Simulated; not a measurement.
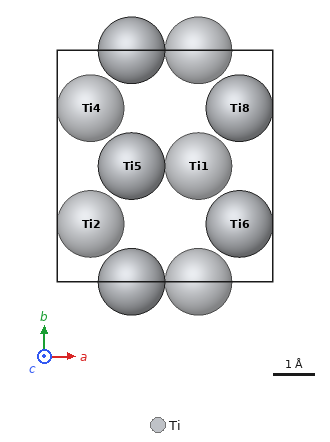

The structure (spheres-only view of the cell of the calculation, along the c axis; atoms are numbered from 1 in the order of the input).

## Run report: Ti, single-point calculation

The run: single-point calculation of Ti (Cmcm, 8 atoms in the cell). Method and program: DFT PBE, scalar-relativistic, plane waves, PAW, no spin polarisation.

The structure derives from an entry of the Crystallography Open Database. It belongs to a series of runs on one base structure; here: band edges of the strained film's bulk. Figures and captions count atoms from 1; the log counts them from 0 in places.

### The input
```yaml
crystal:
  lattice:
    - [5.293130461, 0.0, 0.0]
    - [0.0, 5.680217882, 0.0]
    - [0.0, 0.0, 4.6249211567]
  atoms:
    - { symbol: Ti, position: [0.6550886009, 0.5, 0.25] }
    - { symbol: Ti, position: [0.1550886009, 0.25, 0.25] }
    - { symbol: Ti, position: [0.6550886009, 0.0, 0.25] }
    - { symbol: Ti, position: [0.1550886009, 0.75, 0.25] }
    - { symbol: Ti, position: [0.3449113991, 0.5, 0.75] }
    - { symbol: Ti, position: [0.8449113991, 0.25, 0.75] }
    - { symbol: Ti, position: [0.3449113991, 0.0, 0.75] }
    - { symbol: Ti, position: [0.8449113991, 0.75, 0.75] }
basis:
  ecutwfc: 420
kpoints:
  mp_grid: { grid: [7, 6, 8] }
hamiltonian:
  xc: pbe
scf:
  occupations: { method: gaussian, width: 0.1 }
output:
  forces: true
  stress: true
  eigenvalues: true
```

Launch command:
```bash
dft run input.yaml --threads 8 --pin off --max-ram 20480MiB --backend cpu --events-out ev --progress --plain --runs-dir out
```

### Output
```
Engine: dft, x86_64-unknown-linux-gnu
Pseudopotentials: kind: paw
Pseudopotential: Ti, paw, valence charge 12, recommended cutoff 420 eV (normal), Ti.paw
Functional definition: PBE
  parameter kappa = 0.804
  parameter beta = 0.06672455060314922
  exchange = pbe_x(kappa = kappa, mu = beta*pi^2/3)
  correlation = pbe_c(beta = beta)
Crystal: 8 atoms, lattice volume = 139.054 Å³
Basis set: ecut = 420 eV, 2709 PW (Γ), exchange–correlation on 72×80×64 points (8 copies of the dense FFT grid, shifted against one another)
Bands: 58, of which v1, the nominal top of the filled ones, is band 48 counted from 1 (47 counted from 0)
Symmetry: 32 space group operations
Space group: Cmcm (ITA 63), of the structure as read, at distance tolerance 5.2e-5 Å
k-points: 80 of 336
Non-local potential: Ti, projectors of the file, l = 0: 3, l = 1: 2, l = 2: 3, l = 3: 1
PAW form: soft (Blöchl's): semilocal exchange-correlation on the pseudo side does not see the compensation charge
PAW one-centre angular grid: Ti, 590 points (default); XC on 64 Gauss nodes
Initial density: superposition of atomic densities (neutral atoms: chi_scale 0, normalization atom), corrected by the library's trained network
Initial wavefunctions: pseudopotential atomic-orbital guess
Functional: x = pbe(κ = 0.804, μ = 0.2195149727645171), c = pbe(β = 0.06672455060314922)
SCF iter   1: F=—  HF=-19997.251473 eV  |F-HF|=—  |Δ(HF+E_count)|=         —  Δρ=5.02e-3  dr2=1.70e-2  ethr=1.77e-3  ⟨swp⟩=6.4  Hψ=17749  notcnv=0
preconditioner: auto → Kerker (q_TF=auto, 2.565 Å⁻¹)  [metal: Δε(μ)=0.005 eV  Ē_g=2.367 eV  σ=0.100 eV  W_gap=0.03  n_scr=34 (ndim 8)  ℏωp=17.8 eV  f_vac=0.000  D(μ)=9.30/eV (n_scr^D=86)]
SCF iter   2: F=—  HF=-19997.248233 eV  |F-HF|=—  |Δ(HF+E_count)|=   3.24e-3  Δρ=2.64e-3  dr2=5.54e-3  ethr=1.77e-5  ⟨swp⟩=2.0  Hψ=6412  notcnv=0  defer=1
SCF iter   3: F=—  HF=-19997.248439 eV  |F-HF|=—  |Δ(HF+E_count)|=   2.06e-4  Δρ=4.70e-4  dr2=1.60e-4  ethr=5.77e-6  ⟨swp⟩=2.8  Hψ=8190  notcnv=0  defer=1
SCF iter   4: F=—  HF=-19997.248475 eV  |F-HF|=—  |Δ(HF+E_count)|=   3.56e-5  Δρ=1.58e-4  dr2=3.13e-5  ethr=1.67e-7  ⟨swp⟩=2.1  Hψ=7804  notcnv=0  defer=1
SCF iter   5: F=—  HF=-19997.248184 eV  |F-HF|=—  |Δ(HF+E_count)|=   2.91e-4  Δρ=3.58e-5  dr2=1.41e-6  ethr=3.26e-8  ⟨swp⟩=3.0  Hψ=8844  notcnv=0  defer=1
SCF iter   6: F=-19997.248184 eV  HF=-19997.248184 eV  |F-HF|=1.38e-8  |Δ(HF+E_count)|=   1.04e-7  Δρ=7.81e-6  dr2=3.89e-8  ethr=1.04e-10  ⟨swp⟩=7.8  Hψ=17016  notcnv=0
the search or the solves at the SCF's close seem to have found levels that the self-consistency loop had missed (the run counts 1). By its estimate they hold under 1e-12 electrons; where the run keeps them, the occupations were computed again with them
SCF 1 converged in 6 iterations: F = -19997.248184 eV  dr2 = 3.89e-8
  greatest PAW one-centre occupation: 0.999 electrons in one spin orbital (limit 2), on the Ti atom at site 7 (counted from 0), in its partial waves of l = 0
SCF converged after 6 iterations
Free energy (F): -19997.248184 eV
Harris-Foulkes:  -19997.248184 eV  (|F-HF|=1.38e-8)
Internal energy: -19997.199490 eV  (E = F + TS)
E sigma→0 (E₀):  -19997.223837 eV
Entropy (-TS):   -0.048694 eV (-6.087 meV/atom)
Fermi energy:    13.317442 eV
--- Per-component energies (eV) ---
  E_band       = -1261.108702
  E_kinetic    = 2178.909932
  E_local      = -6510.486903  (includes V_loc(G=0)·N_el)
  E_nonlocal   = 64.511241
  E_hartree    = 2674.166311
  E_xc         = -779.698742
  E_vxc        = -975.441966  (∫ρ·V_xc dr)
  E_paw        = -8380.588841  (= ΣΔE_a)
  E_vpaw       = -1366.934000  (= ΣTr[D̂ρ^β])
  E_aug_tail   = 0.000966  (compensation charges beyond the density's cutoff)
  E_ewald      = -9244.013453
  E_smearing   = -0.048694  (= −TS)
  E_closure    = -0.000000  (closes the sum)
  Σ components = -19997.248184   (vs F -19997.248184, Δ=0.00e0)
--- Forces (eV/Å), atoms counted from 1 ---
  atom   1  Ti    -0.00014819     0.00000000     0.00000000
  atom   2  Ti    -0.00014819     0.00000000     0.00000000
  atom   3  Ti    -0.00014819     0.00000000     0.00000000
  atom   4  Ti    -0.00014819     0.00000000     0.00000000
  atom   5  Ti     0.00014819    -0.00000000    -0.00000000
  atom   6  Ti     0.00014819    -0.00000000    -0.00000000
  atom   7  Ti     0.00014819    -0.00000000    -0.00000000
  atom   8  Ti     0.00014819    -0.00000000    -0.00000000
  max |Σ_I F_I| component: 8.67e-19 eV/Å
--- Stress (GPa, compression-positive) ---
       -3.420305      -0.000000      -0.000000
       -0.000000       3.556184       0.000000
       -0.000000       0.000000       0.026771
  P = ⅓ Tr σ = 0.0542 GPa (0.542 kbar)
--- Band table (eV; the first three rows and the last of 80) ---
  k-point 0: bands = ["-43.4501", "-43.3399", "-43.3258", "-43.3258", "-43.3090", "-43.3090", "-43.2723", "-43.2723", "-20.0586", "-19.8449", "-19.8410", "-19.8410", "-19.7780", "-19.7780", "-19.7616", "-19.7616", "-19.7440", "-19.7277", "-19.5863", "-19.5863", "-19.5714", "-19.4930", "-19.4930", "-19.4755", "-19.4755", "-19.4723", "-19.4693", "-19.3591", "-19.3417", "-19.3334", "-19.3171", "-19.2833", "7.1884", "10.6879", "11.0469", "11.2063", "11.2674", "11.2674", "11.6298", "11.6298", "11.7365", "11.9973", "11.9973", "12.0895", "12.0895", "12.4013", "13.3950", "13.3950", "13.5904", "13.6479", "14.0716", "14.1798", "14.2104", "14.2185", "14.2185", "14.2430", "14.4663", "14.4663"]
  k-point 1: bands = ["-43.4448", "-43.3387", "-43.3238", "-43.3238", "-43.3144", "-43.3102", "-43.2743", "-43.2743", "-20.0323", "-19.8866", "-19.8429", "-19.8429", "-19.8354", "-19.8354", "-19.7850", "-19.6967", "-19.6967", "-19.6756", "-19.6125", "-19.6125", "-19.5395", "-19.4792", "-19.4792", "-19.4682", "-19.4682", "-19.4664", "-19.4641", "-19.3701", "-19.3562", "-19.3386", "-19.3231", "-19.2862", "7.3219", "10.6252", "10.8929", "11.1968", "11.2841", "11.2841", "11.5985", "11.5985", "12.0015", "12.0248", "12.0248", "12.1927", "12.1927", "12.2859", "13.4703", "13.4703", "13.6033", "13.8035", "13.9865", "14.0210", "14.1105", "14.1105", "14.1145", "14.3203", "14.4575", "14.4575"]
  k-point 2: bands = ["-43.4296", "-43.3353", "-43.3299", "-43.3180", "-43.3180", "-43.3135", "-43.2801", "-43.2801", "-19.9572", "-19.9391", "-19.8812", "-19.8812", "-19.8578", "-19.8538", "-19.8538", "-19.6427", "-19.6427", "-19.6362", "-19.6362", "-19.5935", "-19.4928", "-19.4831", "-19.4831", "-19.4527", "-19.4498", "-19.4474", "-19.4369", "-19.4369", "-19.3534", "-19.3480", "-19.3401", "-19.2944", "7.7103", "10.3652", "10.7121", "11.1086", "11.3102", "11.3102", "11.5341", "11.5341", "12.1668", "12.1668", "12.1994", "12.4506", "12.4506", "12.4560", "13.5102", "13.5854", "13.5854", "13.6207", "13.8410", "13.8410", "13.8842", "13.9842", "14.2033", "14.2535", "14.4128", "14.4563"]
  k-point 79: bands = ["-43.3301", "-43.3301", "-43.3301", "-43.3301", "-43.3213", "-43.3213", "-43.3213", "-43.3213", "-19.8483", "-19.8483", "-19.8483", "-19.8483", "-19.8171", "-19.8171", "-19.8171", "-19.8171", "-19.5428", "-19.5428", "-19.5428", "-19.5428", "-19.5055", "-19.5055", "-19.5055", "-19.5055", "-19.4479", "-19.4479", "-19.4479", "-19.4479", "-19.4431", "-19.4431", "-19.4431", "-19.4431", "10.6254", "10.6254", "10.6254", "10.6254", "10.9784", "10.9784", "10.9784", "10.9784", "12.7214", "12.7214", "12.7214", "12.7214", "12.7669", "12.7669", "12.7669", "12.7669", "13.5210", "13.5210", "13.5210", "13.5210", "13.7333", "13.7333", "13.7333", "13.7333", "14.8726", "14.8726"]
```

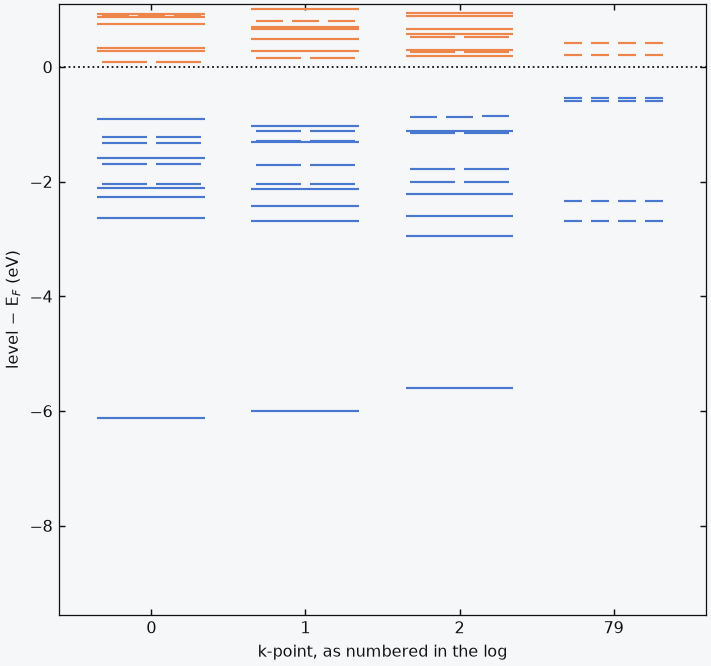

Kohn–Sham levels near the Fermi level (dotted) at the few k-points that the log prints; levels within 0.02 eV of each other stand side by side. The system is metallic on the full mesh.

### Summary

| quantity | value |
| --- | --- |
| outcome | converged |
| space group (tolerance 0.01 Å) | Cmcm (63) |
| electrons treated | 96 |
| free energy | −19997.2482 eV |
| Fermi energy | 13.317 eV |
| gap on the k-point mesh | none (metallic) |
| pressure | 0.05 GPa |
| largest force (length of the vector) | under 0.001 eV/Å |
| hardware | 8 threads of Intel Xeon (Sapphire Rapids), 32 GiB of memory available, shared host |
| wall time | 3.8 s (CPU time 28 s) |
| peak memory | 1 GiB |
